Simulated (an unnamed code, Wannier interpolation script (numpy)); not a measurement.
## Strain and the Hall conductivities of CuPd

How sensitive is the Hall response of CuPd to the lattice?

Program: the unnamed code. Level of theory: LDA, plane waves, spinors with spin–orbit coupling; Wannier interpolation. Results are calculated unless marked as measured.

The database entry behind the starting cell differs from later determinations by our own check (about 0.35 % long), so it need not match the best structure at ambient conditions.

### 1. The structure

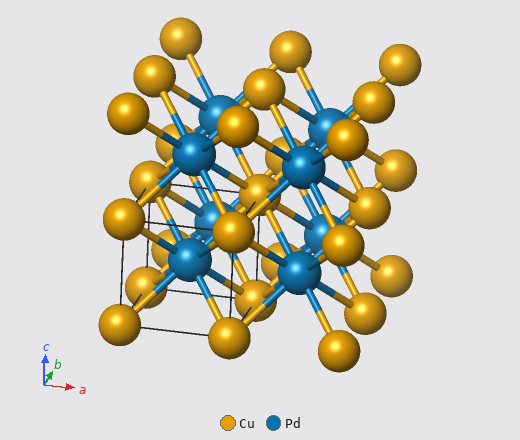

The starting structure, seen slightly off an axis (copper orange, palladium blue). 2×2×2 cells are drawn. Some periodic images of atoms are drawn too.

The cell is taken from the Crystallography Open Database. 

### 2. The state with spin–orbit coupling, the unnamed code

A spin Hall current needs spin–orbit coupling here, so the states are spinors from the start. The run fixes the density and the energy scale for the windows of the Wannier step. A path through the zone is solved too, as a test for the model.

input.yaml

```yaml
crystal:
  lattice:
    - [2.988, 0.0, 0.0]
    - [0.0, 2.988, 0.0]
    - [0.0, 0.0, 2.988]
  atoms:
    - { symbol: Cu, position: [0.0, 0.0, 0.0] }
    - { symbol: Pd, position: [0.5, 0.5, 0.5] }
kpoints:
  mp_grid: { grid: [7, 7, 7] }
  band_path:
    path:
      - [0.0, 0.0, 0.0]
      - [0.0, 0.5, 0.0]
      - [0.5, 0.5, 0.0]
      - [0.0, 0.0, 0.0]
      - [0.5, 0.5, 0.5]
      - [0.0, 0.5, 0.0]
    npoints: 15
scf:
  occupations: { method: fermi_dirac, width: 0.05 }
  n_extra_bands: 17
  max_iter: 120
hamiltonian:
  xc: lda
magnetization:
  noncollinear: true
  spin_orbit: true
output:
  write_bands: true
  eigenvalues: true
checkpoint:
  write: ck
```

On the command line:

```bash
$ dft run input.yaml --threads 2 --pin off --max-ram 5120MiB --backend cpu --events-out ev --progress --plain --runs-dir out
```

Numbers of over 12 decimals in the logs are rounded to 6 here.

What it wrote:

```text
scf.n_extra_bands = 17 over 37 filled bands (N_el = 37.0): the run solves 54 bands
Engine: dft, aarch64-unknown-linux-gnu
Pseudopotentials: kind: paw_fr
Pseudopotential: Cu, paw_fr, valence charge 19, recommended cutoff 420 eV (normal), Cu.paw#standard-fr
Pseudopotential: Pd, paw_fr, valence charge 18, recommended cutoff 420 eV (normal), Pd.paw#standard-fr
Functional definition: SPW92
[...]
k-point 0: bands = [... 33 lower, 17.3444, 17.3444, 17.3444, 17.6237, 17.6237, 26.0648, 26.0648, 26.5838, ... 13 higher]
  k-point 1: bands = [... 33 lower, 17.0042, 17.1107, 17.1107, 17.4013, 17.4013, 24.4075, 24.4075, 27.0291, ... 13 higher]
  k-point 2: bands = [... 33 lower, 16.4470, 16.7034, 16.7034, 17.0499, 17.0499, 21.3073, 21.3073, 29.0130, ... 13 higher]
  k-point 19: bands = [... 33 lower, 17.2609, 17.2782, 17.2782, 22.7867, 22.7867, 24.2718, 24.2718, 24.8725, ... 13 higher]
[key lines of the parts left out:]
SCF converged after 9 iterations
Magnetization: |M| = 0.0000 μB,  M = (+0.0000, +0.0000, +0.0000) μB
Free energy (F): -13402.815573 eV
Fermi energy:    17.538350 eV
```

Run time: 8.3 s. Hardware: 2 threads of Arm Neoverse V2, shared host; peak memory 0.42 GiB.

Read from the output:

- Fermi energy: 17.54 eV

The run, held to time reversal, converged; its Fermi energy lies at 17.54 eV on this program's zero.

### 3. Overlaps and projections

Hall sums need up to millions of k-points, far too many to solve directly. Wannier functions carry the Hamiltonian from a coarse mesh to any point. States in the frozen window are kept exactly on the mesh, and the wide outer window gives the s and p orbitals states to project on.

Trial orbitals: Cu 4s, Cu 4p, Cu 3d, Pd 5s, Pd 5p and Pd 4d (36 spinor functions). The windows are counted from the Fermi energy of the run before: outer to 44.2 eV above it, frozen to 3.0 eV.

input.yaml, the sections that differ from step 2:

```yaml
kpoints:
  mp_grid: { grid: [7, 7, 7] }
checkpoint:
  read: ck
output:
  wannier:
    kmesh: [5, 5, 5]
    projections:
      - { species: Cu, l: s, shell: 4 }
      - { species: Cu, l: p, shell: 4 }
      - { species: Cu, l: d, shell: 3 }
      - { species: Pd, l: s, shell: 5 }
      - { species: Pd, l: p, shell: 5 }
      - { species: Pd, l: d, shell: 4 }
    seedname: w
    disentanglement: { window: [9.59, 61.77], frozen_window: [9.59, 20.54] }
# crystal, scf, hamiltonian, magnetization: as in step 2
```

What it wrote:

```text
Cu: the file doesn't list 4p, so it is added from the neutral free atom; the dataset's partial waves leave at most 7.2e-4 of an orbital's norm unspanned inside its sphere
Pd: the file doesn't list 5s, so it is added from the neutral free atom; the dataset's partial waves leave at most 7.1e-5 of an orbital's norm unspanned inside its sphere
[...]
k-point 0: bands = [... 33 lower, 17.3444, 17.3444, 17.3444, 17.6236, 17.6236, 26.0648, 26.0648, 26.5838, ... 13 higher]
  k-point 1: bands = [... 33 lower, 17.0042, 17.1107, 17.1107, 17.4013, 17.4013, 24.4075, 24.4075, 27.0291, ... 13 higher]
  k-point 2: bands = [... 33 lower, 16.4470, 16.7035, 16.7035, 17.0499, 17.0499, 21.3073, 21.3073, 29.0130, ... 13 higher]
  k-point 19: bands = [... 33 lower, 17.2609, 17.2782, 17.2782, 22.7867, 22.7867, 24.2718, 24.2718, 24.8725, ... 13 higher]
[key lines of the parts left out:]
SCF converged after 3 iterations
Magnetization: |M| = 0.0000 μB,  M = (+0.0000, +0.0000, +0.0000) μB
Free energy (F): -13402.815573 eV
Fermi energy:    17.538346 eV
```

Elapsed: 20 s, on 2 threads; peak memory 0.87 GiB; 37 s of CPU time.

The run warns that some states missed the solver's threshold; the test on the path below shows whether that reached the model.

The run wrote the overlaps, projections and energies for the next step.

### 4. Interpolation on dense meshes

Now the model is summed over the zone. Several meshes show the convergence; the finer ones use the symmetry of the state to skip equivalent points.

A script picks the subspace from the projections, lowers the spread by a short descent, and takes spin and orbital operators from the orthonormalised projections. Pairs of states closer than 0.02 eV are damped in the spin and orbital sums (the key broadening serves the optics alone). Meshes are rounded to multiples of the Wannier mesh, and the results are averaged over the point group, which imposes its zeros and equalities. The tops of the windows are set anew from the energies on the Wannier mesh. 

berry.in

```
seed = w
model = projections
fermi_energy = 17.53835
temperature = 100
threads = 2
electrons = 21
meshes = 20 20 20  45 45 45  70 70 70
reduce_mesh = true
outer_window = 9.59 61.59
frozen_window = 9.59 20.54
subspace_iterations = 15
spread_steps = 150
start = atomic
broadening = 0.2
bands_file = bands.tsv
path = 0 0 0  0 0.5 0  0.5 0.5 0  0 0 0  0.5 0.5 0.5  0 0.5 0
check_window = 1.5
```

On the command line:

```bash
$ python berry.py berry.in
```

What it wrote:

```text
Wannier interpolation of Berry-phase quantities

 bands 88, functions 36, k-points 125 (5 5 5), neighbours 6
 states in the outer window: 64 to 70; frozen: 20 to 24
 subspace: Omega_I = 21.7168 A^2 after 15 iterations; least singular value of the projections 5.38e-02; spread descent 48 steps; share on the trial orbitals 0.9905
 total spread 35.3193 A^2
   n      centre (A)                     spread (A^2)
   1    0.0000    0.0000    0.0000     1.2579
   2    0.0000    0.0000    0.0000     1.2579
   3    0.0000    0.0000    0.0000     1.4742
   4    0.0000    0.0000    0.0000     1.4742
   5    0.0000    0.0000    0.0000     1.4743
   6    0.0000    0.0000    0.0000     1.4743
[...]
sums are averaged over 96 operations of the point group (48 with time reversal)
 Fermi level of the model for 21 electrons at 100 K: 17.5318 eV (-7 meV from the typed one)

 bands on the path within 1.5 eV of the Fermi level: miss against the run's own, r.m.s. 16.4 meV, largest 90 meV (1440 levels)
 model ready after 15 s

 anomalous Hall conductivity at the Fermi level (S/cm)
   mesh            T = 0: yz          zx          xy    |  T: yz          zx          xy       seconds   points summed
   20   20   20          0.0         0.0         0.0  |         0.0         0.0         0.0      10.1      8000
   45   45   45          0.0         0.0         0.0  |         0.0         0.0         0.0       5.8      4375
   70   70   70          0.0         0.0         0.0  |         0.0         0.0         0.0      18.6     15000
 mesh 20 20 20: spin Hall z:xy x:yz y:zx     648.1     648.1     648.1; orbital   -1720.0   -1720.0   -1720.0; Nernst   0.000   0.000   0.000
 mesh 45 45 45: spin Hall z:xy x:yz y:zx     730.4     730.4     730.4; orbital   -1711.3   -1711.3   -1711.3; Nernst   0.000   0.000   0.000
 mesh 70 70 70: spin Hall z:xy x:yz y:zx     674.8     674.8     674.8; orbital   -1662.6   -1662.6   -1662.6; Nernst   0.000   0.000   0.000
 largest part removed by the averaging on the shifted mesh 20 20 20 (noise of model and mesh): ahc 0, shc 98, ohc 110

 at the Fermi level, T = 100 K: states below 21.003, density of states 1.536 /eV a cell
[...]
plasma energies xx yy zz (eV):    5.414    5.414    5.414
[...]
spin Hall conductivity ((hbar/e) S/cm); rows current, columns field
   x         0.0        0.0        0.0
             0.0        0.0      674.8
             0.0     -674.8        0.0
   y         0.0        0.0     -674.8
             0.0        0.0        0.0
           674.8        0.0        0.0
   z         0.0      674.8        0.0
          -674.8        0.0        0.0
             0.0        0.0        0.0
 orbital (atom-centred) Hall conductivity ((hbar/e) S/cm); rows current, columns field
   x         0.0        0.0        0.0
             0.0        0.0    -1662.6
             0.0     1662.6        0.0
   y         0.0        0.0     1662.6
             0.0        0.0        0.0
         -1662.6        0.0        0.0
   z         0.0    -1662.6        0.0
          1662.6        0.0        0.0
             0.0        0.0        0.0
[...]
done after 49 s
```

Wall time 50 s (2 threads); peak memory 0.57 GiB; 87 s of CPU time.

The model follows the run's bands within 1.5 eV of the Fermi energy to 16 meV r.m.s. and 90 meV at worst, inside the 50 and 400 meV that were set as limits.

On the meshes from coarse to fine the spin Hall component z:xy at 100 K reads 648, 730 and 675 (hbar/e) S/cm. The last step changes it by about 8 %.

T = 100 K, mesh [70, 70, 70]. The spin Hall conductivity, z:xy = x:yz = y:zx by shift of the Fermi energy, zero at the neutral filling:

```
shift of the Fermi energy (eV)  spin Hall conductivity, z:xy = x:yz = y:zx ((hbar/e) S/cm)
                         -1.50                                                        -217
                         -1.25                                                        -257
                         -1.00                                                        1015
                         -0.75                                                         797
                         -0.50                                                         594
                         -0.25                                                         961
                          0.00                                                         675
                          0.25                                                         276
                          0.50                                                         197
                          0.75                                                         144
                          1.00                                                        48.9
                          1.25                                                        51.9
                          1.50                                                        50.1
```

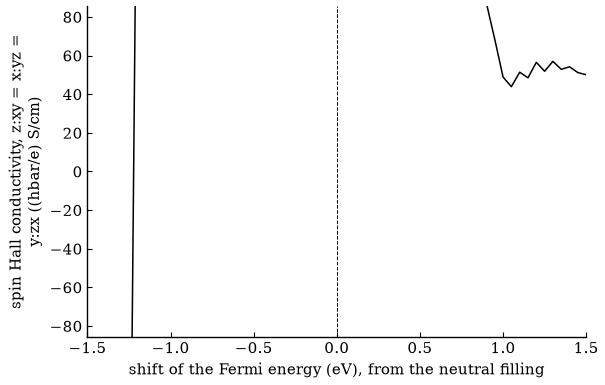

Spin Hall conductivity, z:xy = x:yz = y:zx, plotted against shift of the Fermi energy.

### 5. Self-consistent run, the unnamed code

The cell is changed (volume strain +0.060, counted from the unstrained cell), and the chain is run anew.

The cell differs from the one that the last finished run ended in (a 2.988 → 3.047 Å, b 2.988 → 3.047 Å, c 2.988 → 3.047 Å).

input.yaml, the sections that differ from step 3:

```yaml
crystal:
  lattice:
    - [3.04660311, 0.0, 0.0]
    - [0.0, 3.04660311, 0.0]
    - [0.0, 0.0, 3.04660311]
  atoms:
    - { symbol: Cu, position: [0.0, 0.0, 0.0] }
    - { symbol: Pd, position: [0.5, 0.5, 0.5] }
kpoints:
  mp_grid: { grid: [7, 7, 7] }
  band_path:
    path:
      - [0.0, 0.0, 0.0]
      - [0.0, 0.5, 0.0]
      - [0.5, 0.5, 0.0]
      - [0.0, 0.0, 0.0]
      - [0.5, 0.5, 0.5]
      - [0.0, 0.5, 0.0]
    npoints: 15
output:
  write_bands: true
  eigenvalues: true
checkpoint:
  write: ck
# scf, hamiltonian, magnetization: as in step 3
```

On the command line:

```bash
$ dft run input.yaml --threads 2 --pin off --max-ram 5120MiB --backend cpu --events-out ev --progress --plain --runs-dir out
```

What it wrote:

```text
[...]
Crystal: 2 atoms, lattice volume = 28.278 Å³
Basis set: ecut = 420 eV, 515 PW (Γ)
Bands: 54, of which v1, the nominal top of the filled ones, is band 37 counted from 1 (36 counted from 0)
Symmetry: 48 space group operations + 48 with time reversal
[...]
k-points: 20 of 343
Projection manifold: j_resolved (fully-relativistic pseudo-atomic orbitals)
[...]
k-point 0: bands = [... 33 lower, 15.9924, 15.9924, 15.9924, 16.2678, 16.2678, 24.4953, 24.4953, 24.9862, ... 13 higher]
  k-point 1: bands = [... 33 lower, 15.6867, 15.7855, 15.7855, 16.0633, 16.0633, 22.8375, 22.8375, 25.3963, ... 13 higher]
  k-point 2: bands = [... 33 lower, 15.1897, 15.4162, 15.4162, 15.7377, 15.7377, 19.8082, 19.8082, 27.2635, ... 13 higher]
  k-point 19: bands = [... 33 lower, 15.9257, 15.9430, 15.9430, 21.1940, 21.1940, 22.6038, 22.6038, 23.2579, ... 13 higher]
[key lines of the parts left out:]
SCF converged after 9 iterations
Magnetization: |M| = 0.0000 μB,  M = (+0.0000, +0.0000, +0.0000) μB
Free energy (F): -13402.672647 eV
Fermi energy:    16.194022 eV
```

It took 9.4 s on 2 threads; peak memory 0.43 GiB.

Numbers from this step:

```
Fermi energy : 16.19 eV
```

The run, held to time reversal, converged; its Fermi energy lies at 16.19 eV on this program's zero.

### 6. The Wannier set

The Wannier step is made anew for this run.

Trial orbitals: Cu 4s, Cu 4p, Cu 3d, Pd 5s, Pd 5p and Pd 4d (36 spinor functions). The windows are counted from the Fermi energy of the run before: outer to 42.5 eV above it, frozen to 3.0 eV.

input.yaml, the sections that differ from step 5:

```yaml
kpoints:
  mp_grid: { grid: [7, 7, 7] }
checkpoint:
  read: ck
output:
  wannier:
    kmesh: [5, 5, 5]
    projections:
      - { species: Cu, l: s, shell: 4 }
      - { species: Cu, l: p, shell: 4 }
      - { species: Cu, l: d, shell: 3 }
      - { species: Pd, l: s, shell: 5 }
      - { species: Pd, l: p, shell: 5 }
      - { species: Pd, l: d, shell: 4 }
    seedname: w
    disentanglement: { window: [8.65, 58.74], frozen_window: [8.65, 19.19] }
# crystal, scf, hamiltonian, magnetization: as in step 5
```

What it wrote:

```text
[...]
Crystal: 2 atoms, lattice volume = 28.278 Å³
Basis set: ecut = 420 eV, 515 PW (Γ)
Bands: 54, of which v1, the nominal top of the filled ones, is band 37 counted from 1 (36 counted from 0)
Symmetry: 48 space group operations + 48 with time reversal
[...]
k-points: 20 of 343
Projection manifold: j_resolved (fully-relativistic pseudo-atomic orbitals)
[...]
k-point 0: bands = [... 33 lower, 15.9923, 15.9923, 15.9923, 16.2678, 16.2678, 24.4953, 24.4953, 24.9862, ... 13 higher]
  k-point 1: bands = [... 33 lower, 15.6867, 15.7855, 15.7855, 16.0633, 16.0633, 22.8375, 22.8375, 25.3963, ... 13 higher]
  k-point 2: bands = [... 33 lower, 15.1897, 15.4161, 15.4161, 15.7376, 15.7376, 19.8082, 19.8082, 27.2635, ... 13 higher]
  k-point 19: bands = [... 33 lower, 15.9257, 15.9430, 15.9430, 21.1940, 21.1940, 22.6038, 22.6038, 23.2579, ... 13 higher]
[key lines of the parts left out:]
SCF converged after 3 iterations
Magnetization: |M| = 0.0000 μB,  M = (+0.0000, +0.0000, +0.0000) μB
Free energy (F): -13402.672647 eV
Fermi energy:    16.193990 eV
```

Elapsed: 21 s, on 2 threads; peak memory 0.89 GiB.

The run warns that some states missed the solver's threshold; the test on the path below shows whether that reached the model.

The run wrote the overlaps, projections and energies for the next step.

### 7. Interpolation on dense meshes

The script again builds its own model from the overlaps and sums it.

berry.in

```
seed = w
model = projections
fermi_energy = 16.19402
temperature = 100
threads = 2
electrons = 21
meshes = 20 20 20  45 45 45  70 70 70
reduce_mesh = true
outer_window = 8.65 58.68
frozen_window = 8.65 19.19
subspace_iterations = 15
spread_steps = 150
start = atomic
l_leaves_out = 2 5  # p shells of the metals
broadening = 0.1
bands_file = bands.tsv
path = 0 0 0  0 0.5 0  0.5 0.5 0  0 0 0  0.5 0.5 0.5  0 0.5 0
check_window = 1.5
```

On the command line:

```bash
$ python berry.py berry.in
```

What it wrote:

```text
Wannier interpolation of Berry-phase quantities

 bands 86, functions 36, k-points 125 (5 5 5), neighbours 6
 states in the outer window: 64 to 68; frozen: 20 to 24
 subspace: Omega_I = 22.1030 A^2 after 15 iterations; least singular value of the projections 5.81e-02; spread descent 48 steps; share on the trial orbitals 0.9906
 total spread 36.0411 A^2
   n      centre (A)                     spread (A^2)
   1    0.0000    0.0000    0.0000     1.2856
   2    0.0000    0.0000    0.0000     1.2856
   3    0.0000    0.0000    0.0000     1.5079
   4    0.0000    0.0000    0.0000     1.5079
   5    0.0000    0.0000    0.0000     1.5080
   6    0.0000    0.0000    0.0000     1.5080
[...]
sums are averaged over 96 operations of the point group (48 with time reversal)
 Fermi level of the model for 21 electrons at 100 K: 16.1811 eV (-13 meV from the typed one)

 bands on the path within 1.5 eV of the Fermi level: miss against the run's own, r.m.s. 15.3 meV, largest 90 meV (1510 levels)
 model ready after 15 s

 anomalous Hall conductivity at the Fermi level (S/cm)
   mesh            T = 0: yz          zx          xy    |  T: yz          zx          xy       seconds   points summed
   20   20   20          0.0         0.0         0.0  |         0.0         0.0         0.0      10.0      8000
   45   45   45          0.0         0.0         0.0  |         0.0         0.0         0.0       5.7      4375
   70   70   70          0.0         0.0         0.0  |         0.0         0.0         0.0      18.5     15000
 mesh 20 20 20: spin Hall z:xy x:yz y:zx     616.5     616.5     616.5; orbital    -186.4    -186.4    -186.4; Nernst   0.000   0.000   0.000
 mesh 45 45 45: spin Hall z:xy x:yz y:zx     616.1     616.1     616.1; orbital    -152.0    -152.0    -152.0; Nernst   0.000   0.000   0.000
 mesh 70 70 70: spin Hall z:xy x:yz y:zx     622.1     622.1     622.1; orbital    -146.5    -146.5    -146.5; Nernst   0.000   0.000   0.000
 largest part removed by the averaging on the shifted mesh 20 20 20 (noise of model and mesh): ahc 0, shc 168, ohc 152

 at the Fermi level, T = 100 K: states below 21.002, density of states 1.553 /eV a cell
[...]
plasma energies xx yy zz (eV):    5.339    5.339    5.339
[...]
spin Hall conductivity ((hbar/e) S/cm); rows current, columns field
   x         0.0        0.0        0.0
             0.0        0.0      622.1
             0.0     -622.1        0.0
   y         0.0        0.0     -622.1
             0.0        0.0        0.0
           622.1        0.0        0.0
   z         0.0      622.1        0.0
          -622.1        0.0        0.0
             0.0        0.0        0.0
 orbital (atom-centred) Hall conductivity ((hbar/e) S/cm); rows current, columns field
   x         0.0        0.0        0.0
             0.0        0.0     -146.5
             0.0      146.5        0.0
   y         0.0        0.0      146.5
             0.0        0.0        0.0
          -146.5        0.0        0.0
   z         0.0     -146.5        0.0
           146.5        0.0        0.0
             0.0        0.0        0.0
[...]
done after 49 s
```

Wall time 49 s (2 threads); peak memory 0.57 GiB.

The model follows the run's bands within 1.5 eV of the Fermi energy to 15 meV r.m.s. and 90 meV at worst, inside the 50 and 400 meV that were set as limits.

On the meshes from coarse to fine the spin Hall component z:xy at 100 K reads 616, 616 and 622 (hbar/e) S/cm. The last step changes it by under 1 %, so at the Fermi energy the sum has settled for this model.

(Continued in part 2 of 2.)

[Logs and program files are shortened in this print: banners, set-up blocks, solver, clock and traceback lines can be left out without a mark of their own.]

[Logs are printed without paths, hosts, clocks, repeated set-up lines and the standing remarks that a program may print on its own settings, such as how far it seeks lower states.]

[Hosts, paths, dates, database ids (printed as entryN), source tags and the programs' standing remarks are cut or masked in the printed files.]

[Where a cell is said to come from a database of computed structures, the database is the Materials Project.]

[Lattice constants of own cells that a recipe calls measured were typed without a cited source.]
